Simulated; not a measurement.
# Single-point calculation, with input and output: LaVGe$_{3}$

- system: LaVGe$_{3}$ (P6₃/mmc, 10 atoms in the cell)
- method: DFT PBE, scalar-relativistic, plane waves, PAW, spin-polarised

The structure derives from a Materials Project entry.

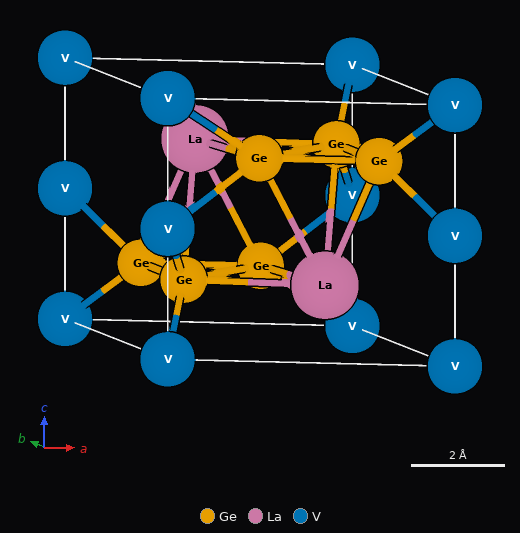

The structure (ball-and-stick view of the cell of the calculation, seen slightly off an axis). An atom can appear more than once, as a periodic image.

## Input
```yaml
crystal:
  lattice:
    - [6.28141631, 0.0, 0.0]
    - [-3.14070815, 5.4398661, 0.0]
    - [0.0, 0.0, 5.6967766]
  atoms:
    - { symbol: Ge, position: [0.805721745, 0.61144349, 0.75] }
    - { symbol: Ge, position: [0.38855651, 0.194278255, 0.75] }
    - { symbol: Ge, position: [0.805721745, 0.194278255, 0.75] }
    - { symbol: Ge, position: [0.194278255, 0.38855651, 0.25] }
    - { symbol: Ge, position: [0.61144349, 0.805721745, 0.25] }
    - { symbol: Ge, position: [0.194278255, 0.805721745, 0.25] }
    - { symbol: La, position: [0.6666666667, 0.3333333333, 0.25] }
    - { symbol: La, position: [0.3333333333, 0.6666666667, 0.75] }
    - { symbol: V, position: [0.0, 0.0, 0.0], spin: 1.0 }
    - { symbol: V, position: [0.0, 0.0, 0.5], spin: 1.0 }
basis:
  ecutwfc: 420
kpoints:
  mp_grid: { grid: [3, 3, 4] }
hamiltonian:
  xc: pbe
scf:
  occupations: { method: gaussian, width: 0.1 }
  lower_state_search: "off"
output:
  forces: true
  stress: true
  eigenvalues: true
  populations: true
magnetization:
  spin_polarized: true
```

Command:
```bash
dft run input.yaml --threads 8 --pin off --max-ram 14336MiB --backend cpu --events-out ev --progress --plain --runs-dir out
```

## Log
```
La: projections on atomic orbitals take those of the free atom [Kr 4d10] 4f0 5s2 5p6 5d1 6s2, of charge +0.00 (hamiltonian.pseudopotentials.projection_atoms); the dataset's partial waves leave at most 1.9e-5 of an orbital's norm unspanned inside its sphere
Engine: dft, aarch64-unknown-linux-gnu
Pseudopotentials: kind: paw
Pseudopotential: Ge, paw, valence charge 14, recommended cutoff 420 eV (normal), Ge.paw
Pseudopotential: La, paw, valence charge 11, recommended cutoff 420 eV (normal), La.paw
Pseudopotential: V, paw, valence charge 13, recommended cutoff 420 eV (normal), V.paw
Functional definition: PBE
  parameter kappa = 0.804
  parameter beta = 0.06672455060314922
  exchange = pbe_x(kappa = kappa, mu = beta*pi^2/3)
  correlation = pbe_c(beta = beta)
Crystal: 10 atoms, lattice volume = 194.659 Å³
Basis set: ecut = 420 eV, 3811 PW (Γ), exchange–correlation on 90×90×80 points (8 copies of the dense FFT grid, shifted against one another)
Bands: 81, of which v1, the nominal top of the filled ones, is band 66 counted from 1 (65 counted from 0)
Symmetry: 24 space group operations
Space group: P63/mmc (ITA 194), of the structure as read, at distance tolerance 5.8e-5 Å
Magnetic group: BNS 194.263 (UNI 1493), of the structure as read, at distance tolerance 5.8e-5 Å
k-points: 9 of 36
Non-local potential: Ge, projectors of the file, l = 0: 2, l = 1: 2, l = 2: 3, l = 3: 1
Non-local potential: La, projectors of the file, l = 0: 3, l = 1: 2, l = 2: 2, l = 3: 3
Non-local potential: V, projectors of the file, l = 0: 3, l = 1: 2, l = 2: 3, l = 3: 1
PAW form: soft (Blöchl's): semilocal exchange-correlation on the pseudo side does not see the compensation charge
PAW one-centre angular grid: Ge, 590 points (default); XC on 64 Gauss nodes
PAW one-centre angular grid: La, 590 points (default); XC on 64 Gauss nodes
PAW one-centre angular grid: V, 590 points (default); XC on 64 Gauss nodes
Initial density: superposition of atomic densities (chi_scale 0.1, normalization cell, long waves kept (reshape's long-wave potential 0.00 eV rms))
Starting moments: Σ|m| = 2 μB on 2 of 10 sites
Initial wavefunctions: pseudopotential atomic-orbital guess
Functional: x = pbe(κ = 0.804, μ = 0.2195149727645171), c = pbe(β = 0.06672455060314922)
SCF iter   1: F=—  HF=-44101.973396 eV  |F-HF|=—  |Δ(HF+E_count)|=         —  Δρ=4.50e-2 (↑4.50e-2 ↓1.96e-2)  dr2=9.76e0  dr2_m=5.60e-1  M=0.895 μB ∫|m|=1.258 μB  β_m=0.30  ethr=3.10e-3  ⟨swp⟩=5.2  Hψ=4635  notcnv=0
preconditioner: auto → Kerker (q_TF=auto, 2.557 Å⁻¹)  [metal: Δε(μ)=0.049 eV  Ē_g=16.546 eV  σ=0.100 eV  W_gap=0.27  n_scr=58 (ndim 8)  ℏωp=28.2 eV  f_vac=0.000  D(μ)=5.20/eV (n_scr^D=26)]
spin=Collinear: Kerker preconditioning applied to the charge; magnetization (m = ρ↑ − ρ↓) channel mixes plain (no charge-response kernel on spin).
SCF iter   2: F=—  HF=-44100.882369 eV  |F-HF|=—  |Δ(HF+E_count)|=    1.09e0  Δρ=1.99e-2 (↑1.31e-2 ↓1.99e-2)  dr2=2.53e0  dr2_m=1.56e-1  M=1.067 μB ∫|m|=1.407 μB  β_m=0.30  ethr=3.10e-3  ⟨swp⟩=3.0  Hψ=2624  notcnv=0  defer=136
SCF iter   3: F=—  HF=-44100.687218 eV  |F-HF|=—  |Δ(HF+E_count)|=   1.95e-1  Δρ=1.38e-2 (↑1.38e-2 ↓1.19e-2)  dr2=8.95e-1  dr2_m=1.29e-1  M=0.989 μB ∫|m|=1.282 μB  β_m=0.30  ethr=1.92e-3  ⟨swp⟩=2.4  Hψ=1571  notcnv=0  defer=135
SCF iter   4: F=—  HF=-44100.488086 eV  |F-HF|=—  |Δ(HF+E_count)|=   1.99e-1  Δρ=7.12e-3 (↑6.52e-3 ↓7.12e-3)  dr2=4.99e-2  dr2_m=7.38e-2  M=0.968 μB ∫|m|=1.243 μB  β_m=0.30  ethr=6.78e-4  ⟨swp⟩=3.1  Hψ=2654  notcnv=0  defer=133
SCF iter   5: F=—  HF=-44100.478155 eV  |F-HF|=—  |Δ(HF+E_count)|=   9.93e-3  Δρ=5.28e-3 (↑5.28e-3 ↓5.28e-3)  dr2=6.62e-3  dr2_m=4.86e-2  M=0.943 μB ∫|m|=1.195 μB  β_m=0.30  ethr=3.78e-5  ⟨swp⟩=2.0  Hψ=2744  notcnv=0  defer=139
SCF iter   6: F=—  HF=-44100.484877 eV  |F-HF|=—  |Δ(HF+E_count)|=   6.72e-3  Δρ=4.39e-3 (↑4.39e-3 ↓4.11e-3)  dr2=1.40e-3  dr2_m=3.20e-2  M=0.923 μB ∫|m|=1.154 μB  β_m=0.30  ethr=5.01e-6  ⟨swp⟩=2.0  Hψ=2542  notcnv=0  defer=139
SCF iter   7: F=—  HF=-44100.489217 eV  |F-HF|=—  |Δ(HF+E_count)|=   4.34e-3  Δρ=3.53e-3 (↑3.53e-3 ↓3.38e-3)  dr2=4.80e-4  dr2_m=2.12e-2  M=0.907 μB ∫|m|=1.119 μB  β_m=0.30  ethr=1.06e-6  ⟨swp⟩=2.1  Hψ=2559  notcnv=0  defer=139
SCF iter   8: F=—  HF=-44100.491782 eV  |F-HF|=—  |Δ(HF+E_count)|=   2.56e-3  Δρ=2.88e-3 (↑2.88e-3 ↓2.80e-3)  dr2=1.19e-4  dr2_m=1.43e-2  M=0.894 μB ∫|m|=1.087 μB  β_m=0.30  ethr=3.64e-7  ⟨swp⟩=2.3  Hψ=2530  notcnv=0  defer=139
Mixer restart at iter 8: flushing history
spin-set hold released at iteration 8 (site moments contracting): the magnetisation degrees of freedom join the quasi-Newton model from the next iteration; the mixer history was flushed
SCF iter   9: F=—  HF=-44100.493644 eV  |F-HF|=—  |Δ(HF+E_count)|=   1.86e-3  Δρ=2.37e-3 (↑2.37e-3 ↓2.33e-3)  dr2=5.72e-5  dr2_m=9.83e-3  M=0.883 μB ∫|m|=1.060 μB  β_m=0.46  ethr=9.05e-8  ⟨swp⟩=2.7  Hψ=2563  notcnv=0  defer=139
SCF iter  10: F=—  HF=-44100.497533 eV  |F-HF|=—  |Δ(HF+E_count)|=   3.89e-3  Δρ=9.75e-4 (↑9.75e-4 ↓7.62e-4)  dr2=1.29e-4  dr2_m=1.34e-3  M=0.836 μB ∫|m|=0.953 μB  β_m=0.75  ethr=4.33e-8  ⟨swp⟩=3.3  Hψ=2936  notcnv=0  defer=139
SCF iter  11: F=—  HF=-44100.498429 eV  |F-HF|=—  |Δ(HF+E_count)|=   8.95e-4  Δρ=4.46e-4 (↑1.78e-4 ↓4.46e-4)  dr2=9.45e-4  dr2_m=7.96e-5  M=0.803 μB ∫|m|=0.886 μB  β_m=0.68  ethr=4.33e-8  ⟨swp⟩=3.1  Hψ=2732  notcnv=0  defer=139
SCF iter  12: F=—  HF=-44100.498444 eV  |F-HF|=—  |Δ(HF+E_count)|=   1.55e-5  Δρ=2.47e-4 (↑2.47e-4 ↓1.39e-4)  dr2=4.93e-5  dr2_m=6.35e-5  M=0.794 μB ∫|m|=0.871 μB  β_m=0.84  ethr=4.33e-8  ⟨swp⟩=2.6  Hψ=2589  notcnv=0  defer=139
SCF iter  13: F=—  HF=-44100.498598 eV  |F-HF|=—  |Δ(HF+E_count)|=   1.54e-4  Δρ=1.01e-4 (↑1.01e-4 ↓5.46e-5)  dr2=2.13e-5  dr2_m=8.02e-6  M=0.772 μB ∫|m|=0.834 μB  β_m=0.80  ethr=3.73e-8  ⟨swp⟩=2.9  Hψ=2610  notcnv=0  defer=139
SCF iter  14: F=—  HF=-44100.498609 eV  |F-HF|=—  |Δ(HF+E_count)|=   1.06e-5  Δρ=3.01e-5 (↑3.01e-5 ↓2.36e-5)  dr2=1.57e-6  dr2_m=1.02e-6  M=0.762 μB ∫|m|=0.820 μB  β_m=0.82  ethr=1.61e-8  ⟨swp⟩=2.4  Hψ=2560  notcnv=0  defer=139
SCF iter  15: F=—  HF=-44100.498611 eV  |F-HF|=—  |Δ(HF+E_count)|=   2.00e-6  Δρ=1.19e-5 (↑1.19e-5 ↓8.78e-6)  dr2=7.68e-7  dr2_m=7.56e-8  M=0.759 μB ∫|m|=0.816 μB  β_m=0.91  ethr=1.19e-9  ⟨swp⟩=2.4  Hψ=2559  notcnv=0  defer=139
iter 16 did not close the SCF: its close was put off for a magnetic moment that had not settled (scf_convergence_deferred on its scf_iter line)
SCF iter  16: F=-44100.498611 eV  HF=-44100.498611 eV  |F-HF|=2.27e-8  |Δ(HF+E_count)|=   1.42e-7  Δρ=3.84e-6 (↑3.84e-6 ↓1.68e-6)  dr2=3.45e-8  dr2_m=9.43e-9  M=0.759 μB ∫|m|=0.815 μB  β_m=0.93  ethr=7.58e-11  ⟨swp⟩=11.4  Hψ=7330  notcnv=0
SCF iter  17: F=-44100.498611 eV  HF=-44100.498611 eV  |F-HF|=1.14e-8  |Δ(HF+E_count)|=   1.52e-8  Δρ=1.23e-6 (↑7.47e-7 ↓1.23e-6)  dr2=1.27e-8  dr2_m=2.56e-10  M=0.759 μB ∫|m|=0.816 μB  ethr=2.61e-11  ⟨swp⟩=1.9  Hψ=4576  notcnv=0
SCF 1 converged in 17 iterations: F = -44100.498611 eV  dr2 = 1.27e-8
  greatest PAW one-centre occupation: 0.999 electrons in one spin orbital (limit 2), on the V atom at site 9 (counted from 0), in its partial waves of l = 0
```

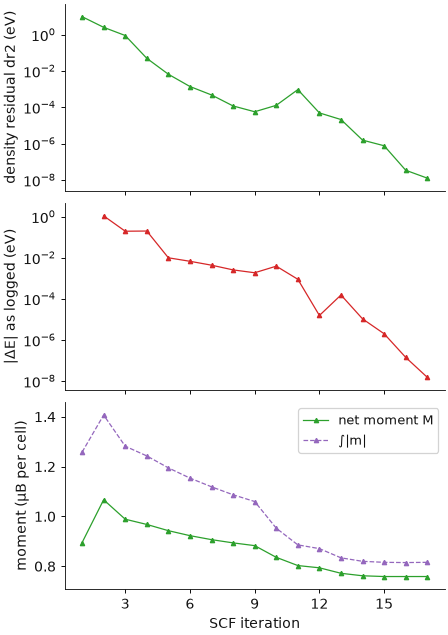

Convergence of the self-consistent field: density residual dr2, size of the energy change and magnetic moment against the SCF iteration. The residual falls unevenly and jumps up by a factor of two or more 2 times on the way down. The net moment goes from 0.9 to 0.8 μB per cell.

```
SCF converged after 17 iterations
Magnetization: 0.7586 μB (66.3793 up, 65.6207 down)
Absolute magnetization: 0.8161 μB (∫|ρ↑−ρ↓|, with the PAW one-centre terms)
Spin contamination: 0.0137 ħ² per cell (⟨S²⟩ above its minimum at these occupations)
Per-site moments (μB) at R_I (Å): [(0.002015389695390641, 1.0513521404626718), (0.0020153896953906993, 1.0513521404626716), (0.002015389695390828, 1.0513521404626713), (0.002015389695390835, 1.0513521404626716), (0.002015389695390869, 1.0513521404626716), (0.0020153896953906793, 1.0513521404626716), (0.005747985322734501, 1.3014549477246535), (0.005747985322734427, 1.3014549477246535), (0.28491852140789364, 1.0513521404626713), (0.28491852140789387, 1.0513521404626713)]
Free energy (F): -44100.498611 eV
Harris-Foulkes:  -44100.498611 eV  (|F-HF|=1.14e-8)
Internal energy: -44100.466273 eV  (E = F + TS)
E sigma→0 (E₀):  -44100.482442 eV
Entropy (-TS):   -0.032338 eV (-3.234 meV/atom)
Fermi energy:    13.160299 eV
--- Per-component energies (eV) ---
  E_band       = -938.284892
  E_kinetic    = 1729.951076
  E_local      = -16551.060118  (includes V_loc(G=0)·N_el)
  E_nonlocal   = 2612.566895
  E_hartree    = 7344.658009
  E_xc         = -997.098294
  E_vxc        = -1019.336573  (∫ρ·V_xc dr)
  E_paw        = -25178.313721  (= ΣΔE_a)
  E_vpaw       = -2399.731464  (= ΣTr[D̂ρ^β])
  E_aug_tail   = 0.002500  (compensation charges beyond the density's cutoff)
  E_ewald      = -13061.172621
  E_smearing   = -0.032338  (= −TS)
  E_closure    = 0.000000  (closes the sum)
  Σ components = -44100.498611   (vs F -44100.498611, Δ=0.00e0)
--- Forces (eV/Å), atoms counted from 1 ---
  atom   1  Ge     0.00000000     0.06655056     0.00000000
  atom   2  Ge    -0.05763448    -0.03327528     0.00000000
  atom   3  Ge     0.05763448    -0.03327528     0.00000000
  atom   4  Ge    -0.00000000    -0.06655056     0.00000000
  atom   5  Ge     0.05763448     0.03327528     0.00000000
  atom   6  Ge    -0.05763448     0.03327528     0.00000000
  atom   7  La     0.00000000     0.00000000     0.00000000
  atom   8  La    -0.00000000    -0.00000000     0.00000000
  atom   9  V      0.00000000    -0.00000000    -0.00000000
  atom  10  V     -0.00000000     0.00000000     0.00000000
  max |Σ_I F_I| component: 3.24e-17 eV/Å
--- Stress (GPa, compression-positive) ---
        0.629476       0.000000       0.000000
       -0.000000       0.629476       0.000000
        0.000000       0.000000       0.253806
  P = ⅓ Tr σ = 0.5043 GPa (5.043 kbar)
--- Band table (eV; the first three rows and the last of 18) ---
  k-point 0 ↑: bands = ["-51.2113", "-51.1819", "-25.1896", "-25.0943", "-25.0943", "-25.0624", "-25.0624", "-24.9175", "-19.4073", "-19.3871", "-11.3728", "-11.3623", "-11.3473", "-11.3473", "-11.3400", "-11.3400", "-11.3169", "-11.3023", "-11.2885", "-11.2867", "-11.2768", "-11.2768", "-11.2708", "-11.2708", "-11.2689", "-11.2689", "-11.2661", "-11.2661", "-11.2446", "-11.2348", "-11.2348", "-11.2257", "-11.2245", "-11.2245", "-11.1982", "-11.1982", "-11.1916", "-11.1916", "-11.1753", "-11.1730", "-3.3790", "-3.3728", "-3.3728", "-3.2292", "-3.2292", "-3.2053", "1.5442", "2.8827", "5.4303", "5.4303", "5.8077", "5.8077", "7.4465", "9.1967", "9.6565", "10.1548", "10.1548", "10.9114", "10.9114", "11.4507", "11.4507", "11.4908", "11.4908", "11.9495", "12.8314", "12.8314", "13.6367", "13.8700", "13.8700", "14.1702", "14.1702", "14.2742", "14.6734", "14.6734", "14.9148", "15.0659", "15.1620", "15.3746", "15.4333", "15.4333", "15.4483"]
  k-point 1 ↑: bands = ["-51.2070", "-51.1863", "-25.1503", "-25.0897", "-25.0897", "-25.0671", "-25.0671", "-24.9579", "-19.4040", "-19.3897", "-11.3712", "-11.3638", "-11.3463", "-11.3463", "-11.3411", "-11.3411", "-11.3131", "-11.3037", "-11.2885", "-11.2881", "-11.2761", "-11.2761", "-11.2719", "-11.2719", "-11.2684", "-11.2684", "-11.2664", "-11.2664", "-11.2419", "-11.2335", "-11.2335", "-11.2285", "-11.2262", "-11.2262", "-11.1967", "-11.1967", "-11.1920", "-11.1920", "-11.1749", "-11.1733", "-3.4131", "-3.3491", "-3.3491", "-3.2958", "-3.2474", "-3.2474", "1.9017", "2.9283", "5.4260", "5.4260", "5.6841", "5.6841", "7.7403", "8.3680", "10.1309", "10.1309", "10.3606", "10.4260", "10.4260", "11.5848", "11.7307", "11.7307", "12.1374", "12.1374", "12.7092", "13.1304", "13.1304", "13.8238", "13.8238", "14.2113", "14.2113", "14.2541", "14.4040", "14.8503", "14.8503", "14.9696", "15.2288", "15.3360", "15.4326", "15.4326", "15.5145"]
  k-point 2 ↑: bands = ["-51.1967", "-51.1967", "-25.0784", "-25.0784", "-25.0784", "-25.0784", "-25.0547", "-25.0547", "-19.3965", "-19.3965", "-11.3675", "-11.3675", "-11.3437", "-11.3437", "-11.3437", "-11.3437", "-11.3069", "-11.3069", "-11.2893", "-11.2893", "-11.2743", "-11.2743", "-11.2743", "-11.2743", "-11.2674", "-11.2674", "-11.2674", "-11.2674", "-11.2353", "-11.2353", "-11.2301", "-11.2301", "-11.2301", "-11.2301", "-11.1938", "-11.1938", "-11.1938", "-11.1938", "-11.1740", "-11.1740", "-3.4138", "-3.4138", "-3.2955", "-3.2955", "-3.2955", "-3.2955", "2.6068", "2.6068", "5.4935", "5.4935", "5.4935", "5.4935", "8.1482", "8.1482", "10.1639", "10.1639", "10.1639", "10.1639", "10.4198", "10.4198", "12.1602", "12.1602", "12.1602", "12.1602", "13.2731", "13.2731", "13.6131", "13.6131", "13.6131", "13.6131", "14.7039", "14.7039", "14.8249", "14.8249", "14.8249", "14.8249", "15.2882", "15.2882", "15.4927", "15.4927", "15.4927"]
  k-point 8 ↓: bands = ["-50.9012", "-50.9012", "-24.8289", "-24.8289", "-24.7523", "-24.7523", "-24.7523", "-24.7523", "-19.3928", "-19.3928", "-11.3653", "-11.3653", "-11.3379", "-11.3379", "-11.3340", "-11.3340", "-11.3033", "-11.3033", "-11.2921", "-11.2921", "-11.2751", "-11.2751", "-11.2723", "-11.2723", "-11.2684", "-11.2684", "-11.2663", "-11.2663", "-11.2376", "-11.2376", "-11.2307", "-11.2307", "-11.2294", "-11.2294", "-11.1988", "-11.1988", "-11.1962", "-11.1962", "-11.1808", "-11.1808", "-3.5362", "-3.5362", "-3.3176", "-3.3176", "-3.1805", "-3.1805", "3.2321", "3.2321", "4.8028", "4.8028", "5.3136", "5.3136", "9.4770", "9.4770", "10.0015", "10.0015", "10.0624", "10.0624", "11.2339", "11.2339", "11.5499", "11.5499", "11.9135", "11.9135", "12.5519", "12.5519", "13.2141", "13.2141", "13.8823", "13.8823", "14.4750", "14.4750", "14.8333", "14.8333", "15.1089", "15.1089", "15.2288", "15.2288", "15.2577", "15.2577", "15.4611"]
--- Löwdin populations: 10 sites ---
  site symbol       q [e]    m [muB]
     0     Ge     14.1753     0.0025
     1     Ge     14.1753     0.0025
     2     Ge     14.1753     0.0025
     3     Ge     14.1753     0.0025
     4     Ge     14.1753     0.0025
     5     Ge     14.1753     0.0025
     6     La     10.8300     0.0094
     7     La     10.8300     0.0094
     8      V     12.4764     0.3521
     9      V     12.4764     0.3521
  spilling = 0.002540 (of n_electrons = 132.000000)
```

## File populations.tsv
```
# site	symbol	l	j	q_up	q_dn
# orbitals = lowdin
# n_electrons = 132.000000
# spilling = 0.002540
# projection_atom_La: [Kr 4d10] 4f0 5s2 5p6 5d1 6s2
0	Ge	0_4S	-	0.698888	0.699496
0	Ge	1_4P	-	1.391839	1.388838
0	Ge	2_3D	-	4.998164	4.998086
1	Ge	0_4S	-	0.698888	0.699496
1	Ge	1_4P	-	1.391839	1.388838
1	Ge	2_3D	-	4.998164	4.998086
2	Ge	0_4S	-	0.698888	0.699496
2	Ge	1_4P	-	1.391839	1.388838
2	Ge	2_3D	-	4.998164	4.998086
3	Ge	0_4S	-	0.698888	0.699496
3	Ge	1_4P	-	1.391839	1.388838
3	Ge	2_3D	-	4.998164	4.998086
4	Ge	0_4S	-	0.698888	0.699496
4	Ge	1_4P	-	1.391839	1.388838
4	Ge	2_3D	-	4.998164	4.998086
5	Ge	0_4S	-	0.698888	0.699496
5	Ge	1_4P	-	1.391839	1.388838
5	Ge	2_3D	-	4.998164	4.998086
6	La	0_5S	-	0.961417	0.961519
6	La	0_6S	-	0.182924	0.184677
6	La	1_5P	-	2.969670	2.970134
6	La	2_5D	-	1.150482	1.148837
6	La	3_4F	-	0.155180	0.145153
7	La	0_5S	-	0.961417	0.961519
7	La	0_6S	-	0.182924	0.184677
7	La	1_5P	-	2.969670	2.970134
7	La	2_5D	-	1.150482	1.148837
7	La	3_4F	-	0.155180	0.145153
8	V	0_3S	-	0.989142	0.989137
8	V	0_4S	-	0.217305	0.212497
8	V	1_3P	-	2.991941	2.991625
8	V	2_3D	-	2.215896	1.868890
9	V	0_3S	-	0.989142	0.989137
9	V	0_4S	-	0.217305	0.212497
9	V	1_3P	-	2.991941	2.991625
9	V	2_3D	-	2.215896	1.868890
```

## Summary

| quantity | value |
| --- | --- |
| outcome | converged |
| space group (tolerance 0.01 Å) | P6₃/mmc (194) |
| electrons treated | 132 |
| free energy | −44100.4986 eV |
| Fermi energy | 13.160 eV |
| gap on the k-point mesh | none (metallic) |
| net moment of the cell | 0.76 μB |
| integrated absolute moment | 0.82 μB |
| pressure | 0.50 GPa |
| largest force (length of the vector) | 0.067 eV/Å |
| hardware | 8 threads of Arm Neoverse V1, 24 GiB of memory available, shared host |
| wall time | 7.1 s (CPU time 51 s) |
| peak memory | 1.2 GiB |

## Notes

The electronic state found may not be the lowest one.
